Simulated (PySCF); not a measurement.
**CHF3S: NMR shifts in gas and solvents**

Aim: compute the NMR shifts of CHF3S (`FC(F)(F)S`), and see what a dielectric continuum does where one was used.

The runs use PySCF 2.14.0, with density-fitted response routines of our own; the level of theory stands in each step. All values are computed, except where a source is named. Atoms count from 0, in the outputs and in this text.

**The experiment to reproduce.**

Wikipedia, Fluorine-19 nuclear magnetic resonance spectroscopy reports: 19F shift of F0, F2, F3 against CFCl3 (phase not stated) -32 ppm.

The results are compared with them further down.

### 1 Starting geometry

6 atoms, charge 0, multiplicity 1; geometry from: GFN2-xTB. The atoms were then displaced at random by about 0.01 Å, so the start is not that level's minimum.

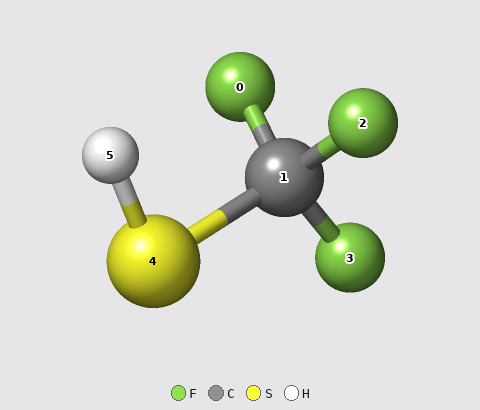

As it starts; fluorine green, carbon grey, sulfur yellow, hydrogen white, atoms numbered.

### 2 Relaxing the molecule at PBE0-D3(BJ)/def2-TZVP

Job settings and geometry (Å):

```
{"job": {"xc": "PBE0", "basis": "def2-TZVP", "d3": "d3bj", "grid": 2, "shake": 0.01, "kind": "geom"}, "charge": 0, "multiplicity": 1}
F     -0.809490     0.357880     1.114700
C     -0.433970     0.017330    -0.111260
F     -0.329460     1.139780    -0.832040
F     -1.349570    -0.711820    -0.658240
S      1.136500    -0.922550    -0.066090
H      1.810150     0.089380     0.508260
```

Command:

```console
$ OMP_NUM_THREADS=1 python probes_run.py task.json out
```

This one command runs all jobs of the session in turn.

The log of the run:

```text
step   0  E = -736.12843663  max force = 0.030238
step   1  E = -736.12572098  max force = 0.023793
step   2  E = -736.12937777  max force = 0.012651
step   3  E = -736.12974087  max force = 0.002649
step   4  E = -736.12981381  max force = 0.001037
step   5  E = -736.12986720  max force = 0.002280
step   6  E = -736.12989696  max force = 0.002119
step   7  E = -736.12991864  max force = 0.001030
step   8  E = -736.12992190  max force = 0.000498
step   9  E = -736.12992214  max force = 0.000152
optimisation converged
```

Wall time 75 s (1 thread of Arm Neoverse V1, shared host); peak memory 0.68 GiB.

Relaxation path: (the energy doesn't fall at every step)

```
step  energy from step 0 (eV)  largest force component (eV/Å)
   0                   0.0000                          1.5549
   1                   0.0739                          1.2235
   2                  -0.0256                          0.6505
   3                  -0.0355                          0.1362
   4                  -0.0375                          0.0533
   5                  -0.0389                          0.1172
   6                  -0.0397                          0.1090
   7                  -0.0403                          0.0530
   8                  -0.0404                          0.0256
   9                  -0.0404                          0.0078
```

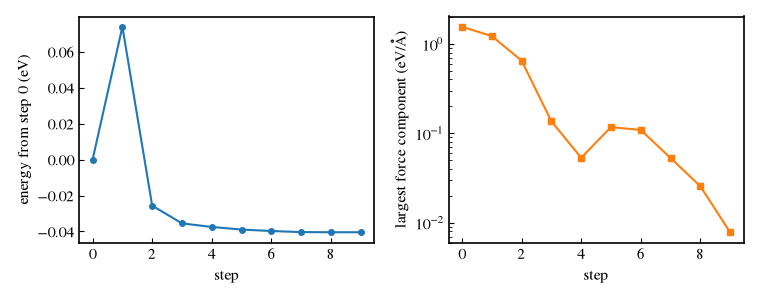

Energy and force, step by step.

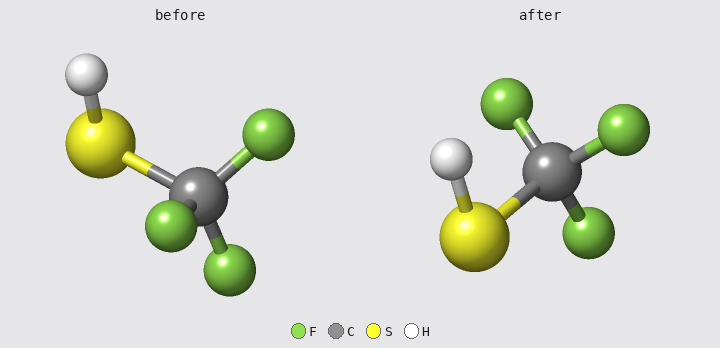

Before and after, at one scale.

Close pairs (by a distance rule), those that changed most:

```
 bond  before (Å)  after (Å)  change (Å)
C1–F3       1.292      1.331      +0.039
C1–S4       1.831      1.804      -0.026
F0–C1       1.327      1.333      +0.007
C1–F2       1.338      1.333      -0.005
S4–H5       1.345      1.343      -0.002
```

The end geometry stands in the next job.

```
                         at the end point                value
  point group (found at 0.08 Å tolerance)                   Cs
rotational constants (GHz, main isotopes)  5.632, 3.275, 3.221
                        dipole moment (D)                 1.46
```

### 3 NMR shieldings: PBE0/pcSseg-2

Job settings and geometry (Å):

```
{"job": {"kind": "nmr", "xc": "PBE0", "basis": "pcSseg-2"}, "charge": 0, "multiplicity": 1}
F      0.822607    -0.910053     0.751996
C     -0.226301    -0.310687     0.188152
F     -0.773318     0.470502     1.119755
F     -1.112459    -1.247718    -0.141295
S      0.211008     0.595004    -1.309950
H      1.064813     1.402937    -0.661325
```

Method: GIAO PBE0/pcSseg-2 NMR shielding, non-relativistic, gas phase.

The log of the run:

```text
coarse grid: 6592 points
cycle   1  E = -735.9929978847  dE =  8.180e-01  |g| = 9.062e-01  |ddm| = 1.722e+00
cycle   2  E = -735.8199544837  dE =  1.730e-01  |g| = 1.427e+00  |ddm| = 8.895e-01
cycle   3  E = -736.1291347372  dE = -3.092e-01  |g| = 4.341e-02  |ddm| = 5.490e-01
cycle   4  E = -736.1294218593  dE = -2.871e-04  |g| = 2.668e-02  |ddm| = 5.434e-02
cycle   5  E = -736.1295816932  dE = -1.598e-04  |g| = 4.026e-03  |ddm| = 2.260e-02
cycle   6  E = -736.1295832717  dE = -1.578e-06  |g| = 1.742e-03  |ddm| = 2.005e-03
final grid: 63144 points
cycle   7  E = -736.1310785741  dE = -6.199e-05  |g| = 6.059e-03  |ddm| = 2.261e-02
cycle   8  E = -736.1310745707  dE =  4.003e-06  |g| = 7.670e-03  |ddm| = 8.308e-03
cycle   9  E = -736.1310854428  dE = -1.087e-05  |g| = 8.382e-04  |ddm| = 4.520e-03
cycle  10  E = -736.1310855479  dE = -1.051e-07  |g| = 2.410e-04  |ddm| = 5.957e-04
cycle  11  E = -736.1310855560  dE = -8.121e-09  |g| = 7.609e-05  |ddm| = 1.508e-04
cycle  12  E = -736.1310855571  dE = -1.070e-09  |g| = 1.201e-05  |ddm| = 5.139e-05
cycle  13  E = -736.1310855571  dE = -2.512e-11  |g| = 5.187e-06  |ddm| = 1.026e-05
converged SCF energy = -736.1310855571

GIAO shielding tensors (ppm)
atom      isotropic    diamagn.    paramagn.     s11        s22        s33       span
  0 F      206.886     469.583    -262.697    131.600    174.215    314.844    183.245
  1 C       40.135     238.966    -198.831     22.401     46.525     51.480     29.079
  2 F      206.814     469.580    -262.766    131.505    174.146    314.791    183.285
  3 F      228.560     467.497    -238.936    148.727    213.379    323.575    174.848
  4 S      464.517    1054.934    -590.417    171.495    434.318    787.737    616.241
  5 H       27.964      30.101      -2.138     22.479     26.118     35.294     12.815
```

Run time: 15 s. Hardware: 1 thread of Arm Neoverse V1, shared host; peak memory 0.86 GiB.

Shifts follow as δ = σ(reference) − σ, with reference shieldings (ppm) from runs at the same level and on the same kind of geometry: 1H TMS 31.52, 13C TMS 186.0, 19F CFCl3 174.3, 33S CS2 513. The references are single molecules in the gas phase, so shifts against H2O, NH3, PH3, H3PO4 or CFCl3 are not on the usual liquid scales and can be off by tens of ppm. Atoms listed in one row are averaged.

```
     atoms                 environment  σ (ppm)  δ (ppm)  measured
        C1                  CF3 carbon     40.1    145.9         –
        H5  hydrogen on a thiol sulfur    27.96     3.56         –
F0, F2, F3   fluorine of an SCF3 group    214.1    -39.8     -32.0
        S4                thiol sulfur      465       48         –
```

Measured data from: Wikipedia, Fluorine-19 nuclear magnetic resonance spectroscopy, against CFCl3.

The run also stored atomic charges by several schemes (e):

```
     atoms  Mulliken    IAO  Hirshfeld  ESP fit
F0, F2, F3     -0.21  -0.28      -0.09    -0.08
        C1      0.61   0.72       0.23     0.20
        S4     -0.03  -0.01      -0.02    -0.16
```

IAO charges:

```
atom  value (e)
  F0      -0.28
  C1       0.72
  F2      -0.28
  F3      -0.27
  S4      -0.01
  H5       0.11
```

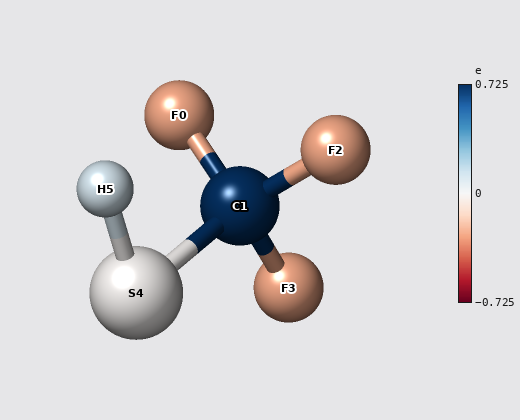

IAO charges, as colours on the atoms.

Mayer bond orders: F0–C1 1.05, C1–F2 1.05, C1–F3 1.06, C1–S4 1.07.

### 4 Nuclear shieldings: KT3/pcSseg-2

The job, as its differences from that of step 3:

```diff
@@ -1,2 +1,2 @@
-{"job": {"kind": "nmr", "xc": "PBE0", "basis": "pcSseg-2"}, "charge": 0, "multiplicity": 1}
+{"job": {"kind": "nmr", "xc": "KT3", "basis": "pcSseg-2", "pop": false}, "charge": 0, "multiplicity": 1}
 F      0.822607    -0.910053     0.751996
```

Method: GIAO KT3/pcSseg-2 NMR shielding, non-relativistic, gas phase.

The log of the run:

```text
coarse grid: 6592 points
cycle   1  E = -743.3243344200  dE =  8.256e-01  |g| = 1.100e+00  |ddm| = 1.715e+00
cycle   2  E = -742.8444158657  dE =  4.799e-01  |g| = 2.094e+00  |ddm| = 1.214e+00
cycle   3  E = -743.5023941815  dE = -6.580e-01  |g| = 1.138e-01  |ddm| = 8.429e-01
cycle   4  E = -743.5046126545  dE = -2.218e-03  |g| = 5.804e-02  |ddm| = 1.466e-01
cycle   5  E = -743.5053818839  dE = -7.692e-04  |g| = 1.423e-02  |ddm| = 5.735e-02
cycle   6  E = -743.5054302381  dE = -4.835e-05  |g| = 3.431e-03  |ddm| = 1.389e-02
cycle   7  E = -743.5054322604  dE = -2.022e-06  |g| = 1.465e-03  |ddm| = 3.431e-03
final grid: 63144 points
cycle   8  E = -743.5170237436  dE = -2.911e-04  |g| = 3.156e-02  |ddm| = 6.684e-02
cycle   9  E = -743.5167572409  dE =  2.665e-04  |g| = 5.243e-02  |ddm| = 3.000e-02
cycle  10  E = -743.5171523597  dE = -3.951e-04  |g| = 3.158e-03  |ddm| = 2.024e-02
cycle  11  E = -743.5171536924  dE = -1.333e-06  |g| = 1.323e-03  |ddm| = 2.547e-03
cycle  12  E = -743.5171540926  dE = -4.002e-07  |g| = 2.580e-04  |ddm| = 1.177e-03
cycle  13  E = -743.5171541063  dE = -1.371e-08  |g| = 8.015e-05  |ddm| = 2.767e-04
cycle  14  E = -743.5171541077  dE = -1.412e-09  |g| = 3.204e-05  |ddm| = 7.824e-05
cycle  15  E = -743.5171541079  dE = -1.907e-10  |g| = 6.556e-06  |ddm| = 2.100e-05
converged SCF energy = -743.5171541079

GIAO shielding tensors (ppm)
atom      isotropic    diamagn.    paramagn.     s11        s22        s33       span
  0 F      191.784     471.573    -279.789    117.720    151.658    305.974    188.255
  1 C       39.001     240.061    -201.060     21.626     46.471     48.906     27.280
  2 F      191.715     471.570    -279.855    117.625    151.609    305.911    188.286
  3 F      215.508     469.276    -253.769    137.355    193.287    315.881    178.526
  4 S      479.869    1057.107    -577.238    210.327    447.019    782.260    571.933
  5 H       28.251      30.618      -2.367     22.820     26.569     35.364     12.544
```

Wall time 17 s (1 thread of Arm Neoverse V1, shared host); peak memory 0.64 GiB.

Key values: δ C1 144.2, F0 -54.2, S4 55, H5 3.38 ppm (means over like atoms).

### 5 Shielding tensors: wB97X-D/pcSseg-2

The job, as its differences from that of step 4:

```diff
@@ -1,2 +1,2 @@
-{"job": {"kind": "nmr", "xc": "KT3", "basis": "pcSseg-2", "pop": false}, "charge": 0, "multiplicity": 1}
+{"job": {"kind": "nmr", "xc": "wB97X-D", "basis": "pcSseg-2", "pop": false}, "charge": 0, "multiplicity": 1}
 F      0.822607    -0.910053     0.751996
```

Method: GIAO wB97X-D/pcSseg-2 NMR shielding, non-relativistic, gas phase.

The log of the run:

```text
coarse grid: 6592 points
cycle   1  E = -736.3076705782  dE =  8.520e-01  |g| = 1.021e+00  |ddm| = 1.697e+00
cycle   2  E = -736.2592042370  dE =  4.847e-02  |g| = 1.267e+00  |ddm| = 8.901e-01
cycle   3  E = -736.4940582670  dE = -2.349e-01  |g| = 4.889e-02  |ddm| = 4.514e-01
cycle   4  E = -736.4945237438  dE = -4.655e-04  |g| = 2.324e-02  |ddm| = 4.335e-02
cycle   5  E = -736.4946272323  dE = -1.035e-04  |g| = 5.908e-03  |ddm| = 1.799e-02
cycle   6  E = -736.4946350266  dE = -7.794e-06  |g| = 1.719e-03  |ddm| = 5.605e-03
final grid: 63144 points
cycle   7  E = -736.4978755968  dE = -1.709e-04  |g| = 1.160e-02  |ddm| = 3.027e-02
cycle   8  E = -736.4978767793  dE = -1.182e-06  |g| = 1.136e-02  |ddm| = 7.402e-03
cycle   9  E = -736.4978920928  dE = -1.531e-05  |g| = 1.011e-03  |ddm| = 3.527e-03
cycle  10  E = -736.4978922565  dE = -1.637e-07  |g| = 3.142e-04  |ddm| = 6.601e-04
cycle  11  E = -736.4978922769  dE = -2.039e-08  |g| = 8.030e-05  |ddm| = 2.536e-04
cycle  12  E = -736.4978922784  dE = -1.518e-09  |g| = 1.755e-05  |ddm| = 7.119e-05
cycle  13  E = -736.4978922786  dE = -1.349e-10  |g| = 4.860e-06  |ddm| = 3.337e-05
converged SCF energy = -736.4978922786

GIAO shielding tensors (ppm)
atom      isotropic    diamagn.    paramagn.     s11        s22        s33       span
  0 F      212.979     469.142    -256.164    137.638    182.201    319.098    181.460
  1 C       40.622     239.354    -198.732     23.347     47.258     51.262     27.915
  2 F      212.912     469.140    -256.229    137.560    182.142    319.033    181.473
  3 F      233.668     467.141    -233.473    153.577    220.070    327.357    173.780
  4 S      449.397    1055.072    -605.675    141.246    424.106    782.840    641.594
  5 H       28.027      30.092      -2.065     22.589     26.207     35.287     12.698
```

Wall time 19 s (1 thread of Arm Neoverse V1, shared host); peak memory 0.86 GiB.

In short: δ C1 145.7, F0 -34.9, S4 61, H5 3.61 ppm (means over like atoms).

### 6 Shielding tensors: B97-2/pcSseg-2

The job, as its differences from that of step 5:

```diff
@@ -1,2 +1,2 @@
-{"job": {"kind": "nmr", "xc": "wB97X-D", "basis": "pcSseg-2", "pop": false}, "charge": 0, "multiplicity": 1}
+{"job": {"kind": "nmr", "xc": "B97-2", "basis": "pcSseg-2", "pop": false}, "charge": 0, "multiplicity": 1}
 F      0.822607    -0.910053     0.751996
```

Level: GIAO B97-2/pcSseg-2 NMR shielding, non-relativistic, gas phase.

The log of the run:

```text
coarse grid: 6592 points
cycle   1  E = -736.3749526685  dE =  8.160e-01  |g| = 9.503e-01  |ddm| = 1.723e+00
cycle   2  E = -736.1696855384  dE =  2.053e-01  |g| = 1.526e+00  |ddm| = 9.298e-01
cycle   3  E = -736.5209891967  dE = -3.513e-01  |g| = 4.937e-02  |ddm| = 5.832e-01
cycle   4  E = -736.5213666075  dE = -3.774e-04  |g| = 3.109e-02  |ddm| = 6.535e-02
cycle   5  E = -736.5215863579  dE = -2.198e-04  |g| = 4.074e-03  |ddm| = 2.599e-02
cycle   6  E = -736.5215881468  dE = -1.789e-06  |g| = 1.987e-03  |ddm| = 2.653e-03
final grid: 63144 points
cycle   7  E = -736.5178913526  dE = -6.264e-05  |g| = 1.009e-02  |ddm| = 2.605e-02
cycle   8  E = -736.5178804055  dE =  1.095e-05  |g| = 1.319e-02  |ddm| = 8.789e-03
cycle   9  E = -736.5179045680  dE = -2.416e-05  |g| = 8.563e-04  |ddm| = 5.196e-03
cycle  10  E = -736.5179046617  dE = -9.366e-08  |g| = 3.577e-04  |ddm| = 5.545e-04
cycle  11  E = -736.5179046876  dE = -2.592e-08  |g| = 5.339e-05  |ddm| = 2.506e-04
cycle  12  E = -736.5179046880  dE = -4.680e-10  |g| = 1.237e-05  |ddm| = 4.044e-05
converged SCF energy = -736.5179046880

GIAO shielding tensors (ppm)
atom      isotropic    diamagn.    paramagn.     s11        s22        s33       span
  0 F      209.753     470.096    -260.343    135.472    176.517    317.269    181.797
  1 C       40.869     239.179    -198.310     23.196     47.254     52.156     28.960
  2 F      209.678     470.093    -260.415    135.376    176.446    317.212    181.836
  3 F      231.042     468.012    -236.970    152.258    215.103    325.765    173.507
  4 S      463.750    1055.453    -591.704    174.065    434.139    783.046    608.980
  5 H       28.121      30.276      -2.155     22.636     26.335     35.392     12.757
```

Run time: 12 s. Hardware: 1 thread of Arm Neoverse V1, shared host; peak memory 0.88 GiB.

This run: δ C1 144.5, F0 -40.8, S4 53, H5 3.52 ppm (means over like atoms).

### 7 NMR shieldings: WP04/pcSseg-2 in chloroform

The job, as its differences from that of step 6:

```diff
@@ -1,2 +1,2 @@
-{"job": {"kind": "nmr", "xc": "B97-2", "basis": "pcSseg-2", "pop": false}, "charge": 0, "multiplicity": 1}
+{"job": {"kind": "nmr", "xc": "WP04", "basis": "pcSseg-2", "pop": false, "solvent": "chloroform"}, "charge": 0, "multiplicity": 1}
 F      0.822607    -0.910053     0.751996
```

Method: GIAO WP04/pcSseg-2 NMR shielding, non-relativistic, IEF-PCM chloroform.

The log of the run:

```text
coarse grid: 6592 points
cycle   1  E = -746.0927784350  dE =  8.391e-01  |g| = 1.324e+00  |ddm| = 1.737e+00
cycle   2  E = -745.6314531549  dE =  4.613e-01  |g| = 2.221e+00  |ddm| = 1.237e+00
cycle   3  E = -746.3352241123  dE = -7.038e-01  |g| = 1.300e-01  |ddm| = 8.225e-01
cycle   4  E = -746.3382129834  dE = -2.989e-03  |g| = 5.053e-02  |ddm| = 1.252e-01
cycle   5  E = -746.3387454229  dE = -5.324e-04  |g| = 1.159e-02  |ddm| = 3.908e-02
cycle   6  E = -746.3387708879  dE = -2.546e-05  |g| = 2.578e-03  |ddm| = 9.514e-03
cycle   7  E = -746.3387719566  dE = -1.069e-06  |g| = 8.214e-04  |ddm| = 1.937e-03
final grid: 63144 points
cycle   8  E = -746.3336535878  dE = -8.402e-05  |g| = 5.863e-03  |ddm| = 2.556e-02
cycle   9  E = -746.3336463388  dE =  7.249e-06  |g| = 9.246e-03  |ddm| = 5.388e-03
cycle  10  E = -746.3336584722  dE = -1.213e-05  |g| = 4.393e-04  |ddm| = 3.247e-03
cycle  11  E = -746.3336584976  dE = -2.536e-08  |g| = 1.894e-04  |ddm| = 4.187e-04
cycle  12  E = -746.3336585039  dE = -6.315e-09  |g| = 3.920e-05  |ddm| = 1.368e-04
cycle  13  E = -746.3336585041  dE = -2.372e-10  |g| = 1.265e-05  |ddm| = 2.407e-05
converged SCF energy = -746.3336585041

GIAO shielding tensors (ppm)
atom      isotropic    diamagn.    paramagn.     s11        s22        s33       span
  0 F      213.349     472.684    -259.335    133.093    180.856    326.097    193.004
  1 C       20.714     239.772    -219.057     -2.370     26.598     37.916     40.286
  2 F      213.269     472.681    -259.412    133.001    180.778    326.028    193.027
  3 F      232.867     470.746    -237.879    148.715    216.570    333.315    184.601
  4 S      385.737    1058.364    -672.627     48.971    367.317    740.921    691.950
  5 H       27.725      29.856      -2.131     22.438     25.937     34.799     12.361
```

Run time: 12 s. Hardware: 1 thread of Arm Neoverse V1, shared host; peak memory 0.89 GiB.

Key values: δ C1 154.4, F0 -40.9, S4 94, H5 4.14 ppm (means over like atoms).

### 8 Nuclear shieldings: wB97X-D/pcSseg-2 in chloroform

Job settings and geometry (Å):

```
{"job": {"kind": "nmr", "xc": "wB97X-D", "basis": "pcSseg-2", "pop": false, "solvent": "chloroform"}, "charge": 0, "multiplicity": 1}
F      0.822607    -0.910053     0.751996
C     -0.226301    -0.310687     0.188152
F     -0.773318     0.470502     1.119755
F     -1.112459    -1.247718    -0.141295
S      0.211008     0.595004    -1.309950
H      1.064813     1.402937    -0.661325
```

Level: GIAO wB97X-D/pcSseg-2 NMR shielding, non-relativistic, IEF-PCM chloroform.

The log of the run:

```text
coarse grid: 6592 points
cycle   1  E = -736.3141902589  dE =  8.456e-01  |g| = 1.012e+00  |ddm| = 1.696e+00
cycle   2  E = -736.2732460643  dE =  4.094e-02  |g| = 1.240e+00  |ddm| = 8.595e-01
cycle   3  E = -736.4972866738  dE = -2.240e-01  |g| = 4.788e-02  |ddm| = 4.307e-01
cycle   4  E = -736.4977281848  dE = -4.415e-04  |g| = 2.306e-02  |ddm| = 4.183e-02
cycle   5  E = -736.4978271819  dE = -9.900e-05  |g| = 5.658e-03  |ddm| = 1.708e-02
cycle   6  E = -736.4978351093  dE = -7.927e-06  |g| = 1.323e-03  |ddm| = 5.477e-03
final grid: 63144 points
cycle   7  E = -736.5010455785  dE = -1.710e-04  |g| = 1.151e-02  |ddm| = 3.005e-02
cycle   8  E = -736.5010468313  dE = -1.253e-06  |g| = 1.130e-02  |ddm| = 7.350e-03
cycle   9  E = -736.5010619140  dE = -1.508e-05  |g| = 9.776e-04  |ddm| = 3.450e-03
cycle  10  E = -736.5010620710  dE = -1.570e-07  |g| = 3.015e-04  |ddm| = 6.504e-04
cycle  11  E = -736.5010620911  dE = -2.013e-08  |g| = 7.494e-05  |ddm| = 2.685e-04
cycle  12  E = -736.5010620925  dE = -1.356e-09  |g| = 1.787e-05  |ddm| = 7.154e-05
cycle  13  E = -736.5010620926  dE = -1.461e-10  |g| = 4.081e-06  |ddm| = 3.832e-05
converged SCF energy = -736.5010620926

GIAO shielding tensors (ppm)
atom      isotropic    diamagn.    paramagn.     s11        s22        s33       span
  0 F      215.935     469.349    -253.413    140.012    186.685    321.110    181.098
  1 C       40.244     239.229    -198.985     22.121     46.276     52.335     30.214
  2 F      215.864     469.347    -253.483    139.930    186.620    321.041    181.112
  3 F      235.321     467.409    -232.088    154.723    222.456    328.786    174.063
  4 S      453.770    1055.208    -601.438    143.737    422.783    794.790    651.053
  5 H       27.334      29.479      -2.145     21.873     25.264     34.863     12.990
```

It took 18 s on 1 thread of Arm Neoverse V1, shared host; peak memory 0.86 GiB.

In short: δ C1 146.9, F0 -35.2, S4 57, H5 4.28 ppm (means over like atoms).

### 9 Run by run: NMR shifts

Shifts (ppm), means over like atoms, with basis size and wall time (the measured row can stand on another reference than the computed rows):

```
                           run     C1    H5     F0  S4  functions  time
                 PBE0/pcSseg-2  145.9  3.56  -39.8  48        201  15 s
                  KT3/pcSseg-2  144.2  3.38  -54.2  55        201  17 s
              wB97X-D/pcSseg-2  145.7  3.61  -34.9  61        201  19 s
                B97-2/pcSseg-2  144.5  3.52  -40.8  53        201  12 s
   WP04/pcSseg-2 in chloroform  154.4  4.14  -40.9  94        201  12 s
wB97X-D/pcSseg-2 in chloroform  146.9  4.28  -35.2  57        201  18 s
                      measured      –     –  -32.0   –          –     –
```

Measured: Wikipedia, Fluorine-19 nuclear magnetic resonance spectroscopy.

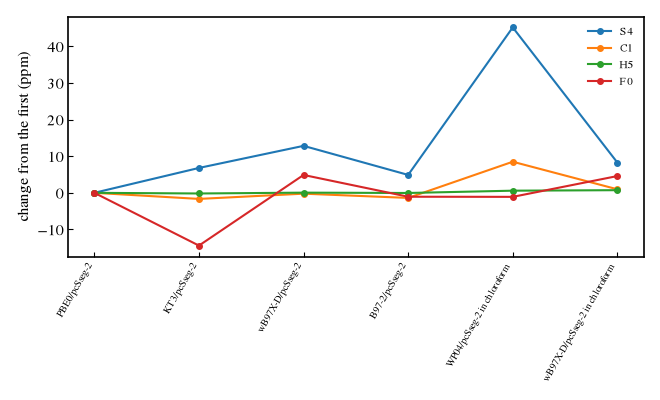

How the tabulated atoms move from run to run.

### 10 What came out

```
                                                                 quantity                  value
                                                              point group                     Cs
                                     rotational constants (main isotopes)   5.63, 3.27, 3.22 GHz
                                   13C shifts against TMS (PBE0/pcSseg-2)              145.9 ppm
                                    1H shifts against TMS (PBE0/pcSseg-2)               3.56 ppm
19F shifts against CFCl3 (PBE0/pcSseg-2, means over atoms taken as alike)              -39.8 ppm
                                   33S shifts against CS2 (PBE0/pcSseg-2)                 48 ppm
                                 measured, and computed on the same scale  F0 δ -32.0, -39.8 ppm
                         range of the shift of S4 (wB97X-D/pcSseg-2 runs)           57 to 61 ppm
```

**Reading.** The optimisation took 9 steps and gained 0.040 eV; among the close pairs (by a distance rule), C1–F3 changed most, from 1.292 to 1.331 Å. No frequency check was run at this level, so the end point may be a saddle. At PBE0/pcSseg-2: Shielding is most anisotropic at S4 (span 616 ppm, paramagnetic term -590 ppm). The one measured 19F shift is missed by -7.8 ppm (computed less measured, unscaled). Vibration, temperature and solvent are missing from the calculation, so part of the miss against the measured shifts is not the functional's. At one level, wB97X-D/pcSseg-2: In ppm, S4 moves most: its shift spreads over 5 ppm, from 57 (wB97X-D/pcSseg-2 in chloroform) to 61 (wB97X-D/pcSseg-2).
